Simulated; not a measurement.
# One crystal, many levels of theory: HfS2 (layers cut from the bulk crystal)

Which level of theory is worth its cost for the gap of HfS2 (layers cut from the bulk crystal)?

Main program and level: unnamed code; density functionals, hybrids and G0W0, plane waves, PAW.

## 1. Starting point

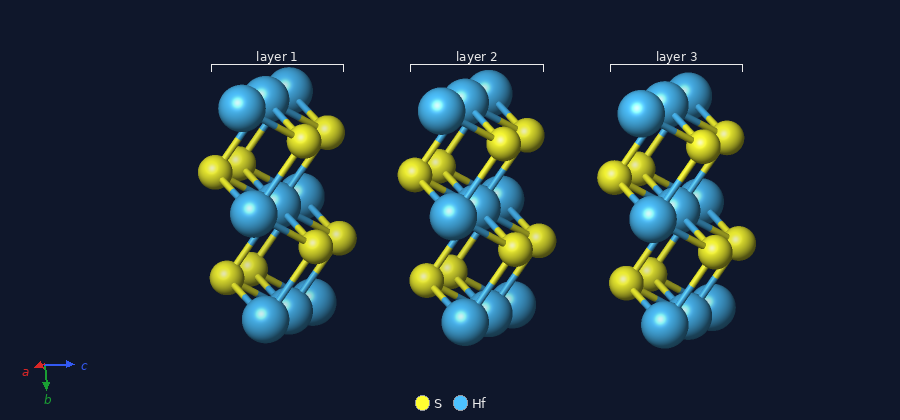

The cell as given, from the side, with the c axis across the page (sulfur yellow, hafnium blue). 2×2×1 cells are drawn. Some periodic images of atoms are drawn too.

The cell holds 9 atoms: 6 S and 3 Hf. Its edges and angles: a = 3.615 Å, b = 3.615 Å, c = 52.100 Å, α = 90.0°, β = 90.0°, γ = 120.0°. It derives from HfS2. Regions: layer 1, 3 atoms (2 S and 1 Hf); layer 2, 3 atoms (2 S and 1 Hf); layer 3, 3 atoms (2 S and 1 Hf). Vacuum lies along c.

The structure was relaxed with PBE-D3(BJ). At the settings of the band run the largest force is still 0.09 eV/Å. The runs that relaxed it are not among those shown. Spin-orbit coupling is left out unless a step names it. The Coulomb interaction is cut off across the vacuum.

## 2. PBE on the 6×6×1 mesh

The cheap functional maps the bands first; the places of the edges decide which points the dearer methods must see.

This step: DFT, PBE, plane waves, PAW; PAW set soft_1.

Contents of input.yaml:

```yaml
crystal:
  lattice:
    - [3.6146916318, 0.0, 0.0]
    - [-1.8073458159, 3.13041478, 0.0]
    - [0.0, 0.0, 52.1]
  atoms:
    - { symbol: S, position: [0.3333333333, 0.6666666667, 0.3613038786] }
    - { symbol: Hf, position: [0.0, 0.0, 0.3892442734] }
    - { symbol: S, position: [0.6666666667, 0.3333333333, 0.4171351214] }
    - { symbol: S, position: [0.3333333333, 0.6666666667, 0.4721230365] }
    - { symbol: Hf, position: [0.0, 0.0, 0.5] }
    - { symbol: S, position: [0.6666666667, 0.3333333333, 0.5278769635] }
    - { symbol: S, position: [0.3333333333, 0.6666666667, 0.5828648786] }
    - { symbol: Hf, position: [0.0, 0.0, 0.6107557266] }
    - { symbol: S, position: [0.6666666667, 0.3333333333, 0.6386961214] }
  periodic: [true, true, false]
kpoints:
  mp_grid: { grid: [6, 6, 1] }
  band_path:
    path:
      - [0, 0, 0]
      - [0.5, 0, 0]
      - [0.3333333333333, 0.3333333333333, 0]
      - [0, 0, 0]
    npoints: 10
hamiltonian:
  xc: pbe
  pseudopotentials: { kind: paw, paw: { folder: soft_1 } }
scf:
  occupations: { method: fermi_dirac, width: 0.02 }
  n_extra_bands: 7
output:
  eigenvalues: true
  forces: true
  stress: true
  write_density: true
  write_potential: true
  elf: true
  volumetric_format: npy
```

The run is started by

```
$ dft run input.yaml --threads 4 --pin off --max-ram 17510MiB --backend cpu --events-out ev --progress --plain --runs-dir out
```

Numbers of over 12 decimals in the logs are rounded to 6 here.

The log of the run:

```text
scf.n_extra_bands = 7 over 57 filled bands (N_el = 114.0): the run solves 64 bands
Engine: dft, aarch64-unknown-linux-gnu
Pseudopotentials: kind: paw
Pseudopotential: S, paw, valence charge 6, recommended cutoff 420 eV (normal), soft_1/S.paw
Pseudopotential: Hf, paw, valence charge 26, recommended cutoff 420 eV (normal), soft_1/Hf.paw
Functional definition: PBE
  parameter kappa = 0.804
  parameter beta = 0.066725
  exchange = pbe_x(kappa = kappa, mu = beta*pi^2/3)
  correlation = pbe_c(beta = beta)
Crystal: 9 atoms, lattice volume = 589.537 Å³
Basis set: ecut = 420 eV, 11407 PW (Γ), exchange–correlation on 50×50×720 points (8 copies of the dense FFT grid, shifted against one another)
Bands: 64, of which v1, the nominal top of the filled ones, is band 57 counted from 1 (56 counted from 0)
Symmetry: 12 space group operations
Space group: P-3m1 (ITA 164), of the structure as read, at distance tolerance 8.4e-5 Å
k-points: 7 of 36
Non-local potential: S, projectors of the file, l = 0: 2, l = 1: 2, l = 2: 1
Non-local potential: Hf, projectors of the file, l = 0: 3, l = 1: 2, l = 2: 2, l = 3: 3
PAW form: soft (Blöchl's): semilocal exchange-correlation on the pseudo side does not see the compensation charge
PAW one-centre angular grid: S, 110 points (default); XC on 64 Gauss nodes
PAW one-centre angular grid: Hf, 590 points (default); XC on 64 Gauss nodes
Initial density: superposition of atomic densities (neutral atoms: chi_scale 0, normalization atom)
Initial wavefunctions: pseudopotential atomic-orbital guess
Functional: x = pbe(κ = 0.804, μ = 0.219515), c = pbe(β = 0.066725)
SCF iter   1: F=—  HF=-52595.594136 eV  |F-HF|=—  |Δ(HF+E_count)|=         —  Δρ=3.08e-2  dr2=8.93e0  ethr=3.10e-3  ⟨swp⟩=13.9  Hψ=2912  notcnv=0
preconditioner: auto → Resta (q_TF=auto, 2.075 Å⁻¹)  ε∞=2.8  [insulator: Δε(μ)=2.066 eV  Ē_g=10.714 eV  σ=0.020 eV  W_gap=1.00  n_scr=88 (ndim 8)  ℏωp=14.5 eV  f_vac=0.657  D(μ)=0.00/eV (n_scr^D=0)  ε∞_Penn≈2.8  vacuum switching on, ρ_ref=8.3e-3 e/Å³]
SCF iter   2: F=—  HF=-52593.136583 eV  |F-HF|=—  |Δ(HF+E_count)|=    2.46e0  Δρ=1.20e-2  dr2=9.25e-1  ethr=3.10e-3  ⟨swp⟩=4.7  Hψ=1259  notcnv=0  defer=8
SCF iter   3: F=—  HF=-52592.982123 eV  |F-HF|=—  |Δ(HF+E_count)|=   1.54e-1  Δρ=5.91e-3  dr2=1.66e-1  ethr=8.12e-4  ⟨swp⟩=2.7  Hψ=915  notcnv=0  defer=8
SCF iter   4: F=—  HF=-52592.982650 eV  |F-HF|=—  |Δ(HF+E_count)|=   5.27e-4  Δρ=2.52e-3  dr2=2.45e-2  ethr=1.46e-4  ⟨swp⟩=3.9  Hψ=1158  notcnv=0  defer=8
SCF iter   5: F=—  HF=-52592.986681 eV  |F-HF|=—  |Δ(HF+E_count)|=   4.03e-3  Δρ=4.48e-4  dr2=3.01e-3  ethr=2.15e-5  ⟨swp⟩=3.3  Hψ=1071  notcnv=0  defer=8
SCF iter   6: F=—  HF=-52592.986288 eV  |F-HF|=—  |Δ(HF+E_count)|=   3.93e-4  Δρ=2.24e-4  dr2=1.54e-3  ethr=2.64e-6  ⟨swp⟩=3.4  Hψ=1040  notcnv=0  defer=8
SCF iter   7: F=—  HF=-52592.986165 eV  |F-HF|=—  |Δ(HF+E_count)|=   1.23e-4  Δρ=1.05e-4  dr2=6.66e-5  ethr=1.35e-6  ⟨swp⟩=2.9  Hψ=787  notcnv=0  defer=8
SCF iter   8: F=—  HF=-52592.986462 eV  |F-HF|=—  |Δ(HF+E_count)|=   2.97e-4  Δρ=3.90e-5  dr2=1.24e-5  ethr=5.84e-8  ⟨swp⟩=3.1  Hψ=1100  notcnv=0  defer=8
SCF iter   9: F=—  HF=-52592.986472 eV  |F-HF|=—  |Δ(HF+E_count)|=   1.05e-5  Δρ=1.91e-5  dr2=2.34e-6  ethr=1.08e-8  ⟨swp⟩=2.9  Hψ=978  notcnv=0  defer=8
SCF iter  10: F=—  HF=-52592.986472 eV  |F-HF|=—  |Δ(HF+E_count)|=   4.77e-7  Δρ=5.76e-6  dr2=2.88e-7  ethr=2.06e-9  ⟨swp⟩=3.0  Hψ=1034  notcnv=0  defer=8
SCF iter  11: F=-52592.986472 eV  HF=-52592.986472 eV  |F-HF|=3.49e-10  |Δ(HF+E_count)|=   6.57e-9  Δρ=2.00e-6  dr2=3.31e-8  ethr=8.77e-11  ⟨swp⟩=29.1  Hψ=5949  notcnv=0
SCF 1 converged in 11 iterations: F = -52592.986472 eV  dr2 = 3.31e-8
  Residual-converged pass: ⟨swp⟩=1.0  Hψ=476  notcnv=0  max |occ|·‖R‖ = 7.0e-9 eV (tolerance 1.0e-8 eV)  dr2=3.31e-8  dr2_onsite=1.90e-8  max |Δocc| = 8.1e-22
[...]
NSCF: frozen V_eff on 31 k-points
SCF converged after 11 iterations
Free energy (F): -52592.986472 eV
Harris-Foulkes:  -52592.986472 eV  (|F-HF|=3.49e-10)
Internal energy: -52592.986472 eV  (E = F + TS)
E sigma→0 (E₀):  -52592.986472 eV
Fermi energy:    -5.764107 eV
--- Per-component energies (eV) ---
  E_band       = -2371.304599
  E_kinetic    = 1849.888730
  E_local      = -805288.078655  (includes V_loc(G=0)·N_el)
  E_nonlocal   = 390.277929
  E_hartree    = 401086.427245
  E_xc         = -1332.263077
  E_vxc        = -1259.446154  (∫ρ·V_xc dr)
  E_paw        = -26744.579734  (= ΣΔE_a)
  E_vpaw       = -236.789879  (= ΣTr[D̂ρ^β])
  E_aug_tail   = 0.000246  (compensation charges beyond the density's cutoff)
  E_ewald      = 377445.340845
  E_smearing   = -0.000000  (= −TS)
  E_closure    = -0.000000  (closes the sum)
  Σ components = -52592.986472   (vs F -52592.986472, Δ=0.00e0)
--- Forces (eV/Å), atoms counted from 1 ---
  atom   1  S     -0.00000000     0.00000000    -0.08819859
  atom   2  Hf     0.00000000    -0.00000000    -0.07510340
  atom   3  S      0.00000000    -0.00000000    -0.03573045
  atom   4  S      0.00000000     0.00000000     0.02064345
  atom   5  Hf     0.00000000     0.00000000     0.00000000
  atom   6  S     -0.00000000    -0.00000000    -0.02064345
  atom   7  S     -0.00000000     0.00000000     0.03573045
  atom   8  Hf     0.00000000     0.00000000     0.07510340
  atom   9  S      0.00000000    -0.00000000     0.08819859
  max |Σ_I F_I| component: 1.39e-17 eV/Å
--- 2D stress c σ (N/m, compression-positive) ---
        4.064345       0.000000       0.000000
        0.000000       4.064345       0.000000
        0.000000       0.000000       0.000000
  P = ½ c Tr σ = 4.0643 N/m
--- Band table (eV; the first three rows and the last of 7) ---
  k-point 0: bands = [... 53 lower, -6.3602, -6.3602, -6.3122, -6.3122, -4.3223, -4.3223, -4.2940, -4.2940, ... 3 higher]
  k-point 1: bands = [... 53 lower, -6.9481, -6.8783, -6.8000, -6.4286, -4.4611, -4.4343, -4.4246, -3.5346, ... 3 higher]
  k-point 2: bands = [... 53 lower, -7.4012, -7.3172, -7.2807, -6.9501, -5.0065, -4.9528, -4.9114, -2.6390, ... 3 higher]
  k-point 6: bands = [... 53 lower, -8.1801, -8.1167, -8.1167, -7.9646, -3.6193, -3.5291, -3.4625, -2.9006, ... 3 higher]
```

The job ended after 13 s (4 threads of Arm Neoverse V2, shared host; peak memory 1.4 GiB).

The column dr2 measures how far the density is from self-consistency, as an energy; F and HF (Harris–Foulkes) agree once it is small.

Numbers from this step:

```
filled bands                    : 57
gap                             : 1.103 eV
valence top at                  : Γ
conduction bottom at            : M
least direct gap                : 1.913 eV
cell height                     : 52.10 Å
thickness between outer atoms   : 14.45 Å
ionisation potential (top face) : 6.312 eV
electron affinity (top face)    : 5.209 eV
```

The gap is indirect, with the least direct gap 0.81 eV higher.

## 3. PBE+SOC on the 6×6×1 mesh

Spin-orbit coupling can split or shift the edges; a non-collinear run measures by how much.

This step: DFT, PBE with spin-orbit coupling, plane waves, PAW; PAW set soft_1.

Edit input.yaml of step 2 so:

```diff
@@ -20,13 +20,16 @@
     path:
-      - [0, 0, 0]
-      - [0.5, 0, 0]
-      - [0.3333333333333, 0.3333333333333, 0]
-      - [0, 0, 0]
-    npoints: 10
+      - [0.0, 0.0, 0.0]
+      - [0.5, 0.0, 0.0]
+      - [0.3333333333, 0.3333333333, 0.0]
+      - [0.3, 0.0, 0.0]
+    npoints: 1
 hamiltonian:
   xc: pbe
-  pseudopotentials: { kind: paw, paw: { folder: soft_1 } }
+  pseudopotentials: { kind: paw_fr, paw: { folder: soft_1 } }
 scf:
   occupations: { method: fermi_dirac, width: 0.02 }
-  n_extra_bands: 7
+  n_extra_bands: 14
+magnetization:
+  noncollinear: true
+  spin_orbit: true
 output:
```

The log of the run:

```text
[...]
non-collinear run that drives no moment, with spin-orbit: no starting moment large enough to seed its density (crystal.atoms[].spin), no starting occupations that ask for one, no magnetisation constraint and no magnetic field, so the semilocal B_xc is pinned to zero
Crystal: 9 atoms, lattice volume = 589.537 Å³
Basis set: ecut = 420 eV, 11407 PW (Γ), exchange–correlation on 50×50×720 points (8 copies of the dense FFT grid, shifted against one another)
Bands: 128, of which v1, the nominal top of the filled ones, is band 114 counted from 1 (113 counted from 0)
Symmetry: 12 space group operations + 12 with time reversal
[...]
k-points: 7 of 36
Projection manifold: j_resolved (fully-relativistic pseudo-atomic orbitals)
[...]
atom   5  Hf     0.00000000    -0.00000000     0.00000000
  atom   6  S      0.00000000    -0.00000000    -0.03326693
  atom   7  S     -0.00000000     0.00000000     0.04824882
  atom   8  Hf    -0.00000000     0.00000000     0.07493728
  atom   9  S      0.00000000    -0.00000000     0.07552568
  max |Σ_I F_I| component: 1.39e-17 eV/Å
--- 2D stress c σ (N/m, compression-positive) ---
        3.777935       0.000000       0.000000
        0.000000       3.777935       0.000000
        0.000000       0.000000       0.000000
  P = ½ c Tr σ = 3.7779 N/m
--- Band table (eV; the first three rows and the last of 7) ---
  k-point 0: bands = [... 110 lower, -6.2928, -6.2928, -6.2432, -6.2432, -4.3339, -4.3339, -4.3128, -4.3128, ... 10 higher]
  k-point 1: bands = [... 110 lower, -6.7723, -6.7723, -6.4212, -6.4212, -4.4577, -4.4577, -4.4322, -4.4322, ... 10 higher]
  k-point 2: bands = [... 110 lower, -7.2375, -7.2375, -6.9311, -6.9311, -4.9999, -4.9999, -4.9465, -4.9465, ... 10 higher]
  k-point 6: bands = [... 110 lower, -8.1082, -8.1082, -7.9456, -7.9456, -3.6212, -3.6212, -3.5341, -3.5341, ... 10 higher]
[key lines of the parts left out:]
SCF converged after 11 iterations
Magnetization: |M| = 0.0000 μB,  M = (+0.0000, +0.0000, +0.0000) μB
Free energy (F): -52648.951342 eV
Fermi energy:    -5.733604 eV
```

The job ended after 89 s (4 threads; peak memory 4 GiB).

Numbers from this step:

```
gap                             : 1.040 eV
valence top at                  : Γ
conduction bottom at            : M
least direct gap                : 1.907 eV
cell height                     : 52.10 Å
thickness between outer atoms   : 14.45 Å
ionisation potential (top face) : 6.243 eV
electron affinity (top face)    : 5.203 eV
```

The gap stands −0.06 eV against PBE.

## 4. HSE06 on the 6×6×1 mesh

HSE06 mixes in a quarter of exact exchange at short range. Exchange couples all pairs of k points, which makes a full band path dear, so levels are read on the mesh and at chosen points.

This step: DFT, HSE06, plane waves, PAW; PAW set soft_1.

Edit input.yaml of step 3 so:

```diff
@@ -26,17 +26,8 @@
 hamiltonian:
-  xc: pbe
-  pseudopotentials: { kind: paw_fr, paw: { folder: soft_1 } }
+  xc: hse06
+  pseudopotentials: { kind: paw, paw: { folder: soft_1 } }
 scf:
-  occupations: { method: fermi_dirac, width: 0.02 }
-  n_extra_bands: 14
-magnetization:
-  noncollinear: true
-  spin_orbit: true
+  occupations: { method: fixed }
+  n_extra_bands: 7
 output:
   eigenvalues: true
-  forces: true
-  stress: true
-  write_density: true
-  write_potential: true
-  elf: true
-  volumetric_format: npy
```

The log of the run:

```text
[...]
davidson cushion auto → on  (no smearing: the cushion is to keep the highest requested band from converging to the state above it; pin scf.eigensolver.cushion to override)
Crystal: 9 atoms, lattice volume = 589.537 Å³
Basis set: ecut = 420 eV, 11407 PW (Γ)
Bands: 64, of which v1, the nominal top of the filled ones, is band 57 counted from 1 (56 counted from 0)
Symmetry: 12 space group operations
[...]
k-points: 7 of 36
[...]
k-point 0: bands = [... 53 lower, -7.0079, -7.0079, -6.9558, -6.9558, -4.0132, -4.0132, -3.9818, -3.9818, ... 3 higher]
  k-point 1: bands = [... 53 lower, -7.6188, -7.5414, -7.4800, -7.0732, -4.1934, -4.1588, -4.1446, -3.1731, ... 3 higher]
  k-point 2: bands = [... 53 lower, -8.1629, -8.0699, -8.0162, -7.6589, -4.7890, -4.7400, -4.7033, -2.1630, ... 3 higher]
  k-point 6: bands = [... 53 lower, -9.0654, -8.9461, -8.9461, -8.8375, -3.2573, -3.1449, -3.0604, -2.4725, ... 3 higher]
  the weakly bound empty levels are not read free of the cell's end (exact_exchange)
[key lines of the parts left out:]
Free energy (F): -52597.932956 eV
Fermi energy:    -6.955808 eV
```

The job ended after 4 min (4 threads; peak memory 10 GiB; 15 min of CPU time).

This step gave:

* gap: 1.934 eV
* valence top at: Γ
* conduction bottom at: M
* least direct gap: 2.837 eV
* ionisation potential (top face): 6.956 eV
* electron affinity (top face): 5.022 eV

The gap stands +0.83 eV against PBE.

## 5. G0W0@PBE, 6×6×1 mesh, 473 empty bands, screening to 50 eV, PAW set soft_1 files

Now the one-shot GW correction: screening in the RPA, then the self-energy of the levels asked for. This step takes PAW set soft_1 files.

This step: G0W0 on PBE, plane waves, PAW; PAW set soft_1.

Edit input.yaml of step 4 so:

```diff
@@ -18,11 +18,4 @@
   mp_grid: { grid: [6, 6, 1] }
-  band_path:
-    path:
-      - [0.0, 0.0, 0.0]
-      - [0.5, 0.0, 0.0]
-      - [0.3333333333, 0.3333333333, 0.0]
-      - [0.3, 0.0, 0.0]
-    npoints: 1
 hamiltonian:
-  xc: hse06
+  xc: pbe
   pseudopotentials: { kind: paw, paw: { folder: soft_1 } }
@@ -30,4 +23,8 @@
   occupations: { method: fixed }
-  n_extra_bands: 7
-output:
-  eigenvalues: true
+  convergence: { dr2_threshold: 1.0e-10 }
+gw:
+  n_empty_bands: 473
+  ecut_chi: 50.0
+  qp_bands: [v3, c3]
+  qp_kpoints: band_edges
+  screening: { model: contour_deformation }
```

The log of the run:

```text
[...]
Crystal: 9 atoms, lattice volume = 589.537 Å³
Basis set: ecut = 420 eV, 11407 PW (Γ)
Bands: 69, of which v1, the nominal top of the filled ones, is band 57 counted from 1 (56 counted from 0)
Symmetry: 12 space group operations
[...]
k-points: 7 of 36
[...]
1    56     -6.7997   -17.9996     2.2917   -15.4215  0.7316    -7.0885    -7.0862  root
[...]
3    57     -7.2454   -18.2258     2.4628   -15.4782  0.7293    -7.5326    -7.5302  root
     3    58     -5.2089   -10.2131    -3.6575   -14.4905  0.7541    -4.5793    -4.5890  root
     3    59     -5.1387   -10.3422    -3.6063   -14.6016  0.7503    -4.4742    -4.4857  root
     3    60     -5.1068   -10.3953    -3.6085   -14.6464  0.7522    -4.4536    -4.4643  root
[key lines of the parts left out:]
SCF converged after 14 iterations
Free energy (F): -52592.986583 eV
Fermi energy:    -6.311982 eV
```

Elapsed: 6 min, on 4 threads; peak memory 4.7 GiB; 23 min of CPU time.

This step gave:

* bands summed: 530
* plane waves in the screening matrix: 469
* G0W0 gap on the mesh: 1.922 eV
* k of the valence top: 0, 0, 0
* k of the conduction bottom: 0, -0.5, 0
* starting gap on the mesh: 1.103 eV
* least direct G0W0 gap on the computed points: 2.834 eV

The gap on the mesh goes from 1.10 eV to 1.92 eV, a correction of +0.82 eV. Between the two edge states, bare exchange in place of the xc potential would open the gap by 6.54 eV, and correlation takes back 5.72 eV.

## 6. All levels together

Times are wall times on 4 threads of Arm Neoverse V2, shared host, good to a factor of about two. G0W0 rows are gaps on the mesh, lowered by the amount that the mesh misses the start's edges, a rough step that assumes the same correction there, and left as they are where G0W0 moved an edge. Each GW time includes its own self-consistent start, and the row with a band path holds that path's cost.

```
   level   mesh  empty bands, cutoff  gap (eV)  least direct gap (eV)   time
     PBE  6×6×1                    -      1.10                   1.91   13 s
 PBE+SOC  6×6×1                    -      1.04                   1.91   89 s
   HSE06  6×6×1                    -      1.93                   2.84  4 min
G0W0@PBE  6×6×1           473, 50 eV      1.92                      -  6 min
```

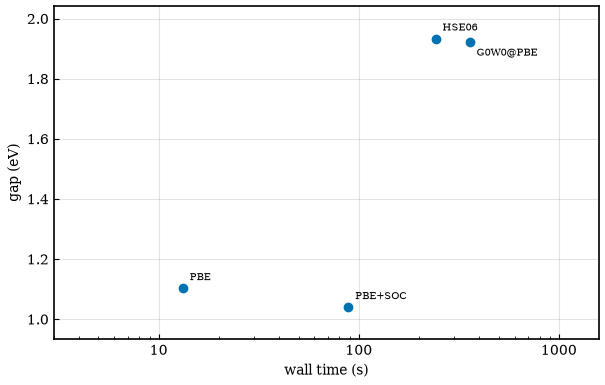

Gap against wall time for each level.

## 7. Summary of results

| Quantity | Value |
| --- | --- |
| PBE | 1.10 eV |
| PBE+SOC | 1.04 eV |
| HSE06 | 1.93 eV |
| G0W0@PBE | 1.92 eV (530 bands) |
| how G0W0 is read | gap on the mesh, lowered by the amount that the mesh misses the start's edges, a rough step that assumes the same correction there |
| known limits | not at the basis limit; coarse mesh for a sheet; no spin-orbit coupling |

**Reading.** The lowest rung within 0.25 eV of G0W0@PBE is HSE06 (1.93 eV). Of the functionals, HSE06 lies nearest G0W0@PBE (+0.01 eV). Spin-orbit coupling changes the PBE gap by −0.06 eV; only rows marked SOC hold it. Bands and cutoff are finite, so the gap is not at the basis limit. The miss can reach some tenths of an eV and take either sign; the mesh is an error of its own. The mesh in the plane is coarse for a sheet; gap and any exciton binding can still move on denser ones.

[Paths, hosts, dates, memory and timing lines, banners, echoed tables and standing remarks are left out of the program output.]

[Logs are printed without paths, hosts, clocks, repeated set-up lines and the standing remarks that a program may print on its own settings, such as how far it seeks lower states.]

[Runs of the session that timed out or met a known fault of the program may be left out.]

[Cells called generated may have been cut or substituted from an entry of the Crystallography Open Database or the Materials Project.]

[Hosts, paths, dates, database ids (printed as entryN), source tags and the programs' standing remarks are cut or masked in the printed files.]
